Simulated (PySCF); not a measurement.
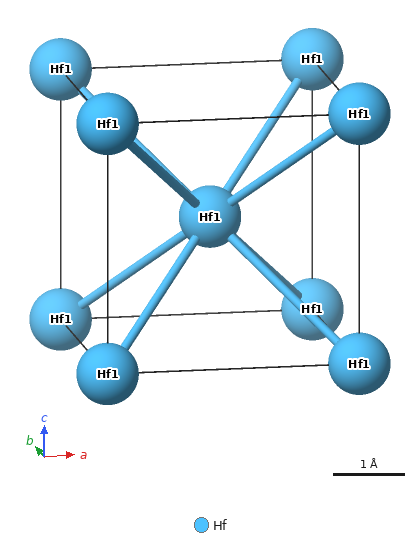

Figure 1. The input geometry (ball-and-stick view of the cell 2 times as large as that of the calculation, set on its symmetry axes, seen slightly off an axis; atoms are numbered from 1 in the order of the input). An atom can appear more than once, as a periodic image.

# Charges calculation of Hf

System: Hf (Im-3m, 1 atom in the cell).
Method: Kohn-Sham DFT of a periodic cell in Gaussian orbitals, PBE0(a), DZVP-MOLOPT-HYB/GTH-HYB (UZH), no spin polarisation (PySCF 2.14.0).

The structure derives from an entry of the Crystallography Open Database. It belongs to a series of runs on one base structure; here: exact exchange share = 0.1.

**Input file**
```python
import json
import numpy as np
from pyscf.pbc import gto, scf, dft, df

cell = gto.Cell()
cell.basis = 'DZVP-MOLOPT-HYB-GTH-q12'
cell.pseudo = 'GTH-HYB-q12'
cell.fromfile('Hf.cif')
cell.ke_cutoff = 64  # hartree
cell.exp_to_discard = 0.02
cell.precision = 1e-08
cell.max_memory = 5880  # MB
cell.verbose = 4
cell.build()

res = {}
kpts = cell.make_kpts([3, 3, 3])
mf = dft.KRKS(cell, kpts, xc='0.1*HF + 0.9*GGA_X_PBE, GGA_C_PBE', exxdiv='ewald')
mf = mf.density_fit()
mf.with_df._cderi = 'cderi.h5'  # three-centre integrals saved by an earlier run on this cell, basis and mesh
mf.grids = dft.gen_grid.UniformGrids(cell)
mf = mf.smearing(sigma=0.00183747, method='fermi')  # hartree
mf.conv_tol = 1e-07
mf.max_cycle = 60

mf.kernel()
res.update(converged=bool(mf.converged), e_tot=mf.e_tot, nelec=cell.nelectron, nao=cell.nao, mesh=list(map(int, cell.mesh)), a=cell.lattice_vectors().tolist(), coords=cell.atom_coords().tolist(),
           mo_energy=[np.real(x).tolist() for x in mf.mo_energy], mo_occ=[np.real(x).tolist() for x in mf.mo_occ])
res.update(e_free=mf.e_free, e_zero=mf.e_zero)
res.update(kpts=cell.get_scaled_kpts(kpts).tolist())
res['parts'] = {k: float(np.real(v)) for k, v in mf.scf_summary.items() if np.isscalar(v)}
json.dump(res, open('results.json', 'w'))
if not mf.converged:
    raise SystemExit('SCF not converged')

print('levels (eV)')
for i, kp in enumerate(res['kpts'][:40]):
    print('k %7.4f %7.4f %7.4f  ' % tuple(kp), ' '.join('%.3f' % (x * 27.211386) for x in res['mo_energy'][i][:11]))

# Mulliken populations
dm, s = np.asarray(mf.make_rdm1()), np.asarray(mf.get_ovlp())
sites = cell.aoslice_by_atom()[:, 2:]
tot = np.einsum('kij,kji->i', dm, s).real / len(kpts)
res['mulliken'] = [cell.atom_charge(i) - tot[a0:a1].sum() for i, (a0, a1) in enumerate(sites)]
print('Mulliken charges', np.round(res['mulliken'], 5))
res['meta_lowdin'] = mf.mulliken_meta()[1].tolist()
res['done'] = True
json.dump(res, open('results.json', 'w'))
```

**File Hf.cif**
```
data_Hf
_cell_length_a 3.12635171
_cell_length_b 3.12635171
_cell_length_c 3.12635171
_cell_angle_alpha 109.47122063
_cell_angle_beta 109.47122063
_cell_angle_gamma 109.47122063
_space_group_name_H-M_alt 'P1'
_space_group_name_Hall 'P 1'
_space_group_IT_number 1
loop_
_space_group_symop_operation_xyz
'x,y,z'
loop_
_atom_site_label
_atom_site_type_symbol
_atom_site_symmetry_multiplicity
_atom_site_Wyckoff_symbol
_atom_site_fract_x
_atom_site_fract_y
_atom_site_fract_z
_atom_site_occupancy
Hf1 Hf 1 a 0.0000000000 0.0000000000 0.0000000000 1
```

Run on 4 threads of Intel Xeon @ 2.50GHz (Skylake/Cascade Lake), 189 GiB of memory available, shared host.

Launched with:
```bash
OMP_NUM_THREADS=4 python -u run.py > log
```

**What the program printed**
```
Discarded 0 diffused primitive functions, 0 contracted functions

******** <class 'pyscf.pbc.scf.smearing.SmearingKRKS'> ********
method = SmearingKRKS
initial guess = minao
damping factor = 0
level_shift factor = 0
DIIS = <class 'pyscf.scf.diis.CDIIS'>
diis_start_cycle = 1
diis_space = 8
diis_damp = 0
SCF conv_tol = 1e-07
SCF conv_tol_grad = None
SCF max_cycles = 60
direct_scf = True
direct_scf_tol = 1e-13

******** PBC SCF flags ********
N kpts = 27
Exchange divergence treatment (exxdiv) = ewald
    madelung (= occupied orbital energy shift) = 0.17782081303330916
    Total energy shift due to Ewald probe charge = -1/2 * Nelec*madelung = -1.0669248782
Smearing method = fermi
DF object = <pyscf.pbc.df.df.GDF object>
XC functionals = 0.1*HF + 0.9*GGA_X_PBE, GGA_C_PBE
small_rho_cutoff = 0
Uniform grid, mesh = [23 23 23]
Set gradient conv threshold to 0.000316228

******** <class 'pyscf.pbc.df.rsdf_builder._RSNucBuilder'> ********
mesh = [9 9 9] (729 PWs)
ke_cutoff = 9.048494396980885
omega = 0.3734990712424359
exclude_d_aux = False
exclude_dd_block = True
j2c_eig_always = False
has_long_range = True
nelec by numeric integration = 12.000568741438393
init E= -46.3752824802163
    sigma = 0.00183747  Optimized mu = 0.520592557126  entropy = 0.820170484089
nelec by numeric integration = 11.99999999999996
    Total E(T) = -49.2083173985516  Free energy = -49.209824437211  E0 = -49.2090709178813
cycle= 1 E= -49.2083173985516  delta_E= -2.83  |g|= 0.959  |ddm|= 34.7
    sigma = 0.00183747  Optimized mu = 0.494341393279  entropy = 0.689148436786
nelec by numeric integration = 11.99999999999997
    Total E(T) = -49.2219276494586  Free energy = -49.2231939390368  E0 = -49.2225607942477
cycle= 2 E= -49.2219276494586  delta_E= -0.0136  |g|= 0.424  |ddm|= 5.67
    sigma = 0.00183747  Optimized mu = 0.50458741061  entropy = 0.643159526535
nelec by numeric integration = 11.999999999999975
    Total E(T) = -49.2250970377542  Free energy = -49.2262788240894  E0 = -49.2256879309218
cycle= 3 E= -49.2250970377542  delta_E= -0.00317  |g|= 0.0098  |ddm|= 1.43
    sigma = 0.00183747  Optimized mu = 0.50287879775  entropy = 0.611110733909
nelec by numeric integration = 11.999999999999972
    Total E(T) = -49.2251734442626  Free energy = -49.2262963419029  E0 = -49.2257348930828
cycle= 4 E= -49.2251734442626  delta_E= -7.64e-05  |g|= 0.000515  |ddm|= 0.0691
    sigma = 0.00183747  Optimized mu = 0.502794184217  entropy = 0.610484050634
nelec by numeric integration = 11.999999999999968
    Total E(T) = -49.225174612771  Free energy = -49.2262963588995  E0 = -49.2257354858353
cycle= 5 E= -49.225174612771  delta_E= -1.17e-06  |g|= 3.17e-05  |ddm|= 0.00298
    sigma = 0.00183747  Optimized mu = 0.502799107551  entropy = 0.610521370215
nelec by numeric integration = 11.999999999999973
    Total E(T) = -49.2251745442489  Free energy = -49.226296358951  E0 = -49.2257354515999
cycle= 6 E= -49.2251745442489  delta_E= 6.85e-08  |g|= 2.06e-06  |ddm|= 0.00014
    sigma = 0.00183747  Optimized mu = 0.502798903798  entropy = 0.610519635729
nelec by numeric integration = 11.999999999999975
    Total E(T) = -49.2251745474361  Free energy = -49.2262963589512  E0 = -49.2257354531936
Extra cycle  E= -49.2251745474361  delta_E= -3.19e-09  |g|= 7.9e-07  |ddm|= 1.07e-05
converged SCF energy = -49.2251745474361
levels (eV)
k  0.0000  0.0000  0.0000   -48.819 -17.431 -17.431 -17.431 6.202 15.497 15.497 15.497 18.271 18.271 29.853
k  0.0000  0.0000  0.3333   -48.774 -17.987 -17.609 -17.435 9.214 13.699 14.027 17.996 18.625 19.046 26.448
k  0.0000  0.0000  0.6667   -48.774 -17.987 -17.609 -17.435 9.214 13.699 14.027 17.996 18.625 19.046 26.448
k  0.0000  0.3333 -0.0000   -48.774 -17.987 -17.609 -17.435 9.214 13.699 14.027 17.996 18.625 19.046 26.448
k  0.0000  0.3333  0.3333   -48.751 -17.935 -17.935 -17.524 11.932 12.713 12.713 18.620 18.620 20.989 24.379
k  0.0000  0.3333  0.6667   -48.774 -17.987 -17.609 -17.435 9.214 13.699 14.027 17.996 18.625 19.046 26.448
k  0.0000  0.6667 -0.0000   -48.774 -17.987 -17.609 -17.435 9.214 13.699 14.027 17.996 18.625 19.046 26.448
k  0.0000  0.6667  0.3333   -48.774 -17.987 -17.609 -17.435 9.214 13.699 14.027 17.996 18.625 19.046 26.448
k  0.0000  0.6667  0.6667   -48.751 -17.935 -17.935 -17.524 11.932 12.713 12.713 18.620 18.620 20.989 24.379
k  0.3333  0.0000  0.0000   -48.774 -17.987 -17.609 -17.435 9.214 13.699 14.027 17.996 18.625 19.046 26.448
k  0.3333  0.0000  0.3333   -48.751 -17.935 -17.935 -17.524 11.932 12.713 12.713 18.620 18.620 20.989 24.379
k  0.3333  0.0000  0.6667   -48.774 -17.987 -17.609 -17.435 9.214 13.699 14.027 17.996 18.625 19.046 26.448
k  0.3333  0.3333  0.0000   -48.751 -17.935 -17.935 -17.524 11.932 12.713 12.713 18.620 18.620 20.989 24.379
k  0.3333  0.3333  0.3333   -48.751 -17.935 -17.935 -17.524 11.932 12.713 12.713 18.620 18.620 20.989 24.379
k  0.3333  0.3333  0.6667   -48.738 -17.914 -17.808 -17.808 11.125 12.005 16.641 16.641 18.250 18.850 27.075
k  0.3333  0.6667 -0.0000   -48.774 -17.987 -17.609 -17.435 9.214 13.699 14.027 17.996 18.625 19.046 26.448
k  0.3333  0.6667  0.3333   -48.738 -17.914 -17.808 -17.808 11.125 12.005 16.641 16.641 18.250 18.850 27.075
k  0.3333  0.6667  0.6667   -48.738 -17.914 -17.808 -17.808 11.125 12.005 16.641 16.641 18.250 18.850 27.075
k  0.6667  0.0000  0.0000   -48.774 -17.987 -17.609 -17.435 9.214 13.699 14.027 17.996 18.625 19.046 26.448
k  0.6667  0.0000  0.3333   -48.774 -17.987 -17.609 -17.435 9.214 13.699 14.027 17.996 18.625 19.046 26.448
k  0.6667  0.0000  0.6667   -48.751 -17.935 -17.935 -17.524 11.932 12.713 12.713 18.620 18.620 20.989 24.379
k  0.6667  0.3333  0.0000   -48.774 -17.987 -17.609 -17.435 9.214 13.699 14.027 17.996 18.625 19.046 26.448
k  0.6667  0.3333  0.3333   -48.738 -17.914 -17.808 -17.808 11.125 12.005 16.641 16.641 18.250 18.850 27.075
k  0.6667  0.3333  0.6667   -48.738 -17.914 -17.808 -17.808 11.125 12.005 16.641 16.641 18.250 18.850 27.075
k  0.6667  0.6667  0.0000   -48.751 -17.935 -17.935 -17.524 11.932 12.713 12.713 18.620 18.620 20.989 24.379
k  0.6667  0.6667  0.3333   -48.738 -17.914 -17.808 -17.808 11.125 12.005 16.641 16.641 18.250 18.850 27.075
k  0.6667  0.6667  0.6667   -48.751 -17.935 -17.935 -17.524 11.932 12.713 12.713 18.620 18.620 20.989 24.379
Mulliken charges [0.]
 ** Mulliken pop on meta-lowdin orthogonal AOs **
 ** Mulliken pop  **
pop of  0 Hf 5s           1.33633
pop of  0 Hf 6s           1.29071
pop of  0 Hf 7s           0.31138
pop of  0 Hf 5px          1.93039
pop of  0 Hf 5py          1.93039
pop of  0 Hf 5pz          1.93039
pop of  0 Hf 6px          0.05855
pop of  0 Hf 6py          0.05855
pop of  0 Hf 6pz          0.05855
pop of  0 Hf 5dxy         0.59959
pop of  0 Hf 5dyz         0.57965
pop of  0 Hf 5dz^2        0.57466
pop of  0 Hf 5dxz         0.59959
pop of  0 Hf 5dx2-y2      0.56469
pop of  0 Hf 6dxy         0.02728
pop of  0 Hf 6dyz         0.03108
pop of  0 Hf 6dz^2        0.03203
pop of  0 Hf 6dxz         0.02728
pop of  0 Hf 6dx2-y2      0.03393
pop of  0 Hf 5f-3         0.00290
pop of  0 Hf 5f-2         0.00463
pop of  0 Hf 5f-1         0.00391
pop of  0 Hf 5f+0         0.00254
pop of  0 Hf 5f+1         0.00428
pop of  0 Hf 5f+2         0.00266
pop of  0 Hf 5f+3         0.00406
 ** Mulliken atomic charges  **
charge of    0Hf =      0.00000
```

**Results in brief**

| quantity | value |
| --- | --- |
| outcome | converged |
| space group (tolerance 0.01 Å) | Im-3m (229) |
| electrons treated | 12 |
| free energy | −1339.5158 eV |
| total energy | −1339.4852 eV |
| Fermi energy | 13.682 eV |
| gap on the k-point mesh | none (metallic) |
| wall time | 97 s (CPU time 4.4 min) |
| peak memory | 0.68 GiB |

**Remarks**

Points of doubt noted for this run: coarse mesh; mesh coarse for exact exchange. Spin–orbit coupling is left out, which matters for Hf. The k-point mesh is coarse for a cell of this size, so the results may not be converged.
